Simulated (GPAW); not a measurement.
## Magnetic state of EuMn2As2 from several starts

Aim: find out whether EuMn2As2 carries moments, and which collinear order costs least.

Program: GPAW 26.7.0. Level of theory: PBE with U = 6 eV on Eu f; plane waves with GPAW's PAW setups, scalar-relativistic. Results are calculated unless marked as measured.

### Step 1. The structure

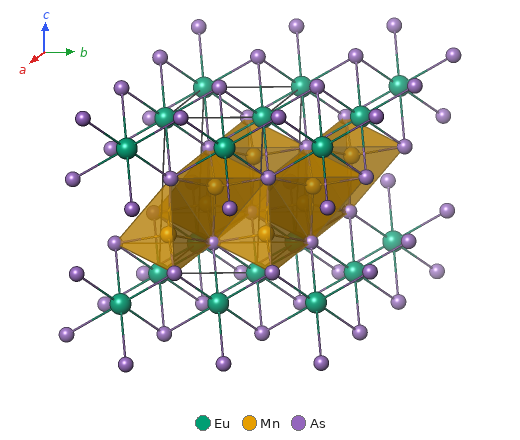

The cell as given, from a free direction (europium teal, manganese orange, arsenic purple). 2×2×1 cells are drawn. Some periodic images of atoms are drawn too.

Structure file:

```cif
data_structure
_symmetry_space_group_name_H-M 'P-3m1'
_symmetry_Int_Tables_number 164
_cell_length_a 4.2870
_cell_length_b 4.2870
_cell_length_c 7.2250
_cell_angle_alpha 90.000
_cell_angle_beta 90.000
_cell_angle_gamma 120.000
_cell_volume 114.99
loop_
_atom_site_label
_atom_site_type_symbol
_atom_site_symmetry_multiplicity
_atom_site_Wyckoff_symbol
_atom_site_fract_x
_atom_site_fract_y
_atom_site_fract_z
_atom_site_occupancy
Eu1 Eu 1 a 0.00000 0.00000 0.00000 1
Mn1 Mn 2 d 0.33333 0.66667 0.62000 1
As1 As 2 d 0.33333 0.66667 0.26000 1
```

### Step 2. Start 1: ferro +++

Parallel moments need no larger cell; this start tests for a ferromagnetic state only. A Hubbard term is added for the open shell, at a value in common use.

File order1.py:

```python
import json
import numpy as np
from ase import Atoms
from ase.parallel import paropen, parprint
from gpaw import GPAW

atoms = Atoms(['Eu', 'Mn', 'Mn', 'As', 'As'],
    cell=[[4.287, 0.0, 0.0],
         [-2.1435, 3.71265091, 0.0],
         [0.0, 0.0, 7.225]],
    scaled_positions=[[0.0, 0.0, 0.0],
         [0.33333333, 0.66666667, 0.62],
         [0.66666667, 0.33333333, 0.38],
         [0.33333333, 0.66666667, 0.26],
         [0.66666667, 0.33333333, 0.74]],
    pbc=True,
    magmoms=[7.0, 3.5, 3.5, 0.0, 0.0])
atoms.calc = GPAW(mode={'name': 'pw', 'ecut': 700},
    xc='PBE',
    kpts={'size': (8, 8, 4), 'gamma': True},
    occupations={'name': 'fermi-dirac', 'width': 0.05},
    convergence={'density': 1e-05, 'energy': 1e-05},
    maxiter=200,
    setups={'Eu': ':f,6.0'},
    symmetry={'tolerance': 1e-4},
    txt='order1.txt')
e = atoms.get_potential_energy(force_consistent=True)
res = {'free_energy': e, 'energy_sigma0': atoms.get_potential_energy(), 'fermi_energy': atoms.calc.get_fermi_level()}
res['moments'] = atoms.get_magnetic_moments().tolist()
res['total'] = atoms.get_magnetic_moment()
parprint('site moments (muB):', np.round(res['moments'], 3))
parprint(f"total moment: {res['total']:.3f} muB")
parprint(f'free energy: {e:.6f} eV')
atoms.calc.write('order1.gpw')
with paropen('results.json', 'w') as f:
    json.dump(res, f)
```

Run with:

```console
$ OMP_NUM_THREADS=1 mpirun -n 4 gpaw python order1.py > order1.log
```

Output:

```text
site moments (muB): [ 6.805  3.837  3.837 -0.041 -0.041]
total moment: 15.675 muB
free energy: -40.580639 eV

--- order1.txt ---
Input parameters:
  mode=PW(ecut=700),
  convergence={'density': 1e-05, 'energy': 1e-05},
  kpts=MonkhorstPack(size=(8, 8, 4), gamma=True),
  maxiter=200,
  occupations=Occupations(name='fermi-dirac', width=0.05),
  setups={'Eu': ':f,6.0'},
  symmetry=Symmetry(tolerance=0.0001),
  xc=XC(name='PBE')

Diagonalizing LCAO Hamiltonian
Converting LCAO to pw mode

             As
         Mn

             Mn
         As

       Eu

Atoms  # Å, Bohr magnetons
|   | symbol |         x |        y |        z |    initial magnetic moments |
|---|--------|-----------|----------|----------|-----------------------------|
| 0 |     Eu |  0.000000 | 0.000000 | 0.000000 | ( 0.0000,  0.0000,  7.0000) |
| 1 |     Mn | -0.000000 | 2.475101 | 4.479500 | ( 0.0000,  0.0000,  3.5000) |
| 2 |     Mn |  2.143500 | 1.237550 | 2.745500 | ( 0.0000,  0.0000,  3.5000) |
| 3 |     As | -0.000000 | 2.475101 | 1.878500 | ( 0.0000,  0.0000,  0.0000) |
| 4 |     As |  2.143500 | 1.237550 | 5.346500 | ( 0.0000,  0.0000,  0.0000) |

Unit cell  # Å
| periodic |         x |        y |        z |  lengths |     angles |
|----------|-----------|----------|----------|----------|------------|
|      yes |  4.287000 | 0.000000 | 0.000000 | 4.287000 |  90.000000 |
|      yes | -2.143500 | 3.712651 | 0.000000 | 4.287000 |  90.000000 |
|      yes |  0.000000 | 0.000000 | 7.225000 | 7.225000 | 120.000000 |

Number of symmetries: 12

BZ-sampling:
  Number of BZ points: 256
  Number of IBZ points: 35

  Monkhorst-Pack size: [8, 8, 4]
  Monkhorst-Pack shift: [0.0625, 0.0625, 0.125]

K-points  # in reciprocal-cell coordinates
|     |                                coordinates |     weight |
|-----|--------------------------------------------|------------|
|   0 | (  0.00000000,   0.00000000,   0.00000000) | 0.00390625 |
|   1 | (  0.00000000,   0.00000000,   0.25000000) | 0.00781250 |
|   2 | (  0.00000000,   0.00000000,   0.50000000) | 0.00390625 |
|   3 | (  0.12500000,   0.00000000,  -0.25000000) | 0.02343750 |
|   4 | (  0.12500000,   0.00000000,   0.00000000) | 0.02343750 |
|   5 | (  0.12500000,   0.00000000,   0.25000000) | 0.02343750 |
|   6 | (  0.12500000,   0.00000000,   0.50000000) | 0.02343750 |
|   7 | (  0.25000000,  -0.12500000,   0.00000000) | 0.02343750 |
|   8 | (  0.25000000,  -0.12500000,   0.25000000) | 0.04687500 |
|   9 | (  0.25000000,  -0.12500000,   0.50000000) | 0.02343750 |
| ... |                                            |            |
|  34 | (  0.50000000,   0.50000000,   0.50000000) | 0.01171875 |

Plane wave coefficients: 4856
Cutoff: 700.0 eV

Spin-components: 2 (collinear spins)
Bands:           47
Projectors:      30
Spin-degeneracy: 1
Datatype:        complex128

Parallelization:
  kpt:    4
  domain: 1
  band:   1

Density:
  Valence electrons: 57.0
  Components: 2
  Grid points: [27 27 45]
  Charge: 0.0  # |e|

Potential:
  Grid points: [27 27 45]

species:
  Eu:
    name:    Europium
    Z:       63.0
    valence: 17
    core:    46
    charge:  0.0  # [|e|]
    Hubbard: {U: 6.0,  # eV
              l: 3,
              scale: True}
    compensation charges:
      type: gauss
      rc: 0.35  # [Å]
      lmax: 2
    cutoffs:
      filter: 1.17  # [Å]
      core: 1.91  # [Å]
    projectors
    | kind |    occ | energy [eV] | rcut [Å] |
    |------|--------|-------------|----------|
    |   5s |  2.000 |     -44.666 |    1.164 |
    |   6s |  2.000 |      -3.623 |    1.164 |
    |   5p |  6.000 |     -23.775 |    1.164 |
    |   6p |  0.000 |      -1.197 |    1.164 |
    |   5d |  0.000 |      -1.557 |    1.164 |
    |   4f |  7.000 |      -2.712 |    1.164 |
    |    d |        |      25.654 |    1.164 |
    |    f |        |      24.500 |    1.164 |

    Using partial waves for Eu as LCAO basis

  Mn:
    name:    Manganese
    Z:       25.0
    valence: 15
    core:    10
    charge:  0.0  # [|e|]
    compensation charges:
      type: gauss
      rc: 0.38  # [Å]
      lmax: 2
    cutoffs:
      filter: 2.14  # [Å]
      core: 0.86  # [Å]
    projectors
    | kind |    occ | energy [eV] | rcut [Å] |
    |------|--------|-------------|----------|
    |   3s |  2.000 |     -85.859 |    1.275 |
    |   4s |  2.000 |      -5.106 |    1.275 |
    |   3p |  6.000 |     -54.597 |    1.281 |
    |   4p |  0.000 |      -1.371 |    1.281 |
    |   3d |  5.000 |      -6.771 |    1.138 |
    |    d |        |      20.441 |    1.138 |

    Using partial waves for Mn as LCAO basis

  As:
    name:    Arsenic
    Z:       33.0
    valence: 5
    core:    28
    charge:  0.0  # [|e|]
    compensation charges:
      type: gauss
      rc: 0.33  # [Å]
      lmax: 2
    cutoffs:
      filter: 1.87  # [Å]
      core: 2.96  # [Å]
    projectors
    | kind |    occ | energy [eV] | rcut [Å] |
    |------|--------|-------------|----------|
    |   4s |  2.000 |     -14.487 |    1.058 |
    |   4p |  3.000 |      -5.196 |    1.058 |
    |    s |        |      12.725 |    1.058 |
    |    p |        |      22.016 |    1.058 |
    |    d |        |       0.000 |    1.058 |

    Using partial waves for As as LCAO basis

Reference energy: -481114.934957  # eV

eigensolver:
  PPCG
  Converge bands: occupied
  niter=2

density mixing:
  MSR1-Mixer
  Pratt-step length: 0.05
  Maximum mixing coefficient: 0.75
  Old densities: 10
  SVD Regularization: 0.005
  Good broyden scale: 1.0
  Trust region scale: 1.0
  Backstep threshold: 4.0
  History deletion threshold: 6.0
  Fourier metric: weight=20.0, sigma=0.015

occupation numbers:
  Fermi-Dirac:
    width: 0.0500  # eV

poisson solver:
  ecut: 5600.0  # eV

xc functional:
  name: PBE with 2 nearest neighbor stencil

convergence criteria:
- Maximum integral of absolute [dens]ity change: 1e-05 electrons / valence electron
- Maximum [total energy] change in last 3 cyles: 1e-05 eV / valence electron
- Maximum integral of absolute [eigenst]ate change: 4e-08 eV^2 / valence electron
maximum number of iterations: 200

SCF iterations
|iter     |      energy | eigst |  dens |  magmom |
|---------|-------------|-------|-------|---------|
|iter:   1|       0s |  -40.638003 | +0.39 |       | +14.0275|
|iter:   2|       9s |  -40.417535 | -1.38 | -1.18 | +14.0151|
|iter:   3|      17s |  -40.369426 | -2.24 | -1.24 | +14.0819|
|iter:   4|      26s |  -40.409871 | -2.12 | -1.33 | +14.2336|
|iter:   5|      35s |  -40.488665 | -2.06 | -1.51 | +14.4806|
|iter:   6|      44s |  -40.514081 | -2.81 | -1.88 | +14.6588|
|iter:   7|      53s |  -40.534376 | -2.90 | -2.06 | +14.9561|
|iter:   8|      62s |  -40.551440 | -2.60 | -2.07 | +15.3963|
|iter:   9|      71s |  -40.556579 | -3.23 | -2.31 | +15.5384|
|iter:  10|      80s |  -40.559676 | -3.56 | -2.50 | +15.6519|
|iter:  11|      89s |  -40.560413 | -3.97 | -2.85 | +15.6683|
|iter:  12|      97s |  -40.560854 | -4.68 | -3.43 | +15.6862|
|iter:  13|     106s |  -40.560656c| -5.56 | -3.69 | +15.6667|
|iter:  14|     114s |  -40.560796c| -6.00 | -3.95 | +15.6742|
|iter:  15|     122s |  -40.560818c| -6.99 | -4.65 | +15.6751|
|iter:  16|     126s |  -40.560823c| -8.16c| -5.20c| +15.6751|

Converged in 16 steps
Energy contributions relative to reference atoms: (reference = -481114.934957)

Energy contributions:
  Kinetic:          72.622918
  Coulomb:         -62.230868
  Zero:             -0.248385
  External:          0.000000
  Xc:              -50.684670
  Entropy:          -0.039633
  Spinorbit:         0.000000
  ----------------------------
  Free energy:     -40.580639
  Extrapolated:    -40.560823

dipole moment: (-11.765825, -20.379006, -39.658541)  # |e|*Ang

Total magnetic moment: (0.000000, 0.000000, 15.675051)

Local magnetic moments
|        x |        y |         z |
|----------|----------|-----------|
| 0.000000 | 0.000000 |  6.804767 |  # Eu   0
| 0.000000 | 0.000000 |  3.836946 |  # Mn   1
| 0.000000 | 0.000000 |  3.836946 |  # Mn   2
| 0.000000 | 0.000000 | -0.040908 |  # As   3
| 0.000000 | 0.000000 | -0.040908 |  # As   4

Fermi level: 6.594
Eigenvalues  # (at kpt = [0.000, 0.000, 0.000])
| band index |      eig [eV] | occ [0-1] |      eig [eV] | occ [0-1] |
|------------|---------------|-----------|---------------|-----------|
|          0 |       -74.850 |     1.000 |       -70.604 |     1.000 |
|        ... |               |           |               |           |
|         19 |         2.837 |     1.000 |         4.619 |     1.000 |
|         20 |         3.660 |     1.000 |         6.736 |     0.056 |
|         21 |         3.660 |     1.000 |         6.737 |     0.054 |
|         22 |         4.153 |     1.000 |         7.692 |     0.000 |
|         23 |         4.258 |     1.000 |         7.971 |     0.000 |
|         24 |         4.258 |     1.000 |         7.972 |     0.000 |
|         25 |         5.155 |     1.000 |         8.376 |     0.000 |
|         26 |         5.273 |     1.000 |         8.697 |     0.000 |
|         27 |         5.276 |     1.000 |         8.742 |     0.000 |
|         28 |         5.276 |     1.000 |         8.742 |     0.000 |
|         29 |         5.309 |     1.000 |         9.326 |     0.000 |
|         30 |         5.309 |     1.000 |         9.327 |     0.000 |
|         31 |         5.331 |     1.000 |         9.521 |     0.000 |
|         32 |         6.244 |     0.999 |        10.283 |     0.000 |
|         33 |         6.244 |     0.999 |        10.283 |     0.000 |
|         34 |         7.558 |     0.000 |        10.627 |     0.000 |
|        ... |               |           |               |           |
|         46 |        13.327 |     0.000 |        16.193 |     0.000 |

No gap
No difference between direct/indirect transitions
```

Run time: 2.4 min. Hardware: 4 MPI ranks of Arm Neoverse V1, shared host; peak memory 1.4 GiB; 9.5 min of CPU time.

Spin moment in the augmentation sphere by atom:

```
atom  spin moment in the augmentation sphere (μB)
 Eu1                                         6.80
 Mn2                                         3.84
 Mn3                                         3.84
 As4                                        -0.04
 As5                                        -0.04
```

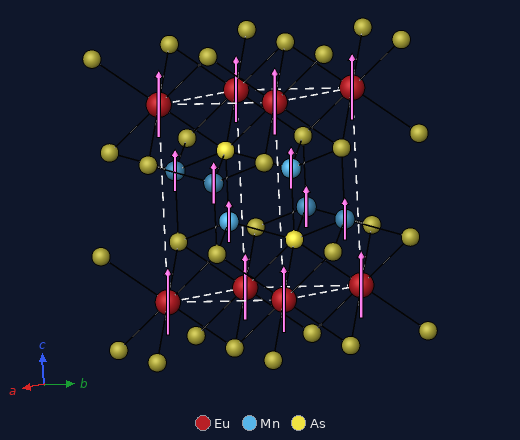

Spin moment in the augmentation sphere as arrows, the longest 6.80 μB. Up and down stand for the sign. Arrows give size and sign along the axis of quantisation, drawn up and down the page. Some periodic images of atoms are drawn too.

This step gave:

```yaml
magnetization: 15.68 μB
final_state: ferromagnetic
```

After 16 cycles the largest moment stands at 6.80 μB.

(Part 1 of 2 ends here.)

[Logs and program files are shortened in this print: banners, set-up blocks, solver, clock and traceback lines can be left out without a mark of their own.]

[Logs are printed without paths, hosts, clocks, repeated set-up lines and the standing remarks that a program may print on its own settings, such as how far it seeks lower states.]

[Hosts, paths, dates, database ids (printed as entryN), source tags and the programs' standing remarks are cut or masked in the printed files.]

[Where a cell is said to come from a database of computed structures, the database is the Materials Project.]
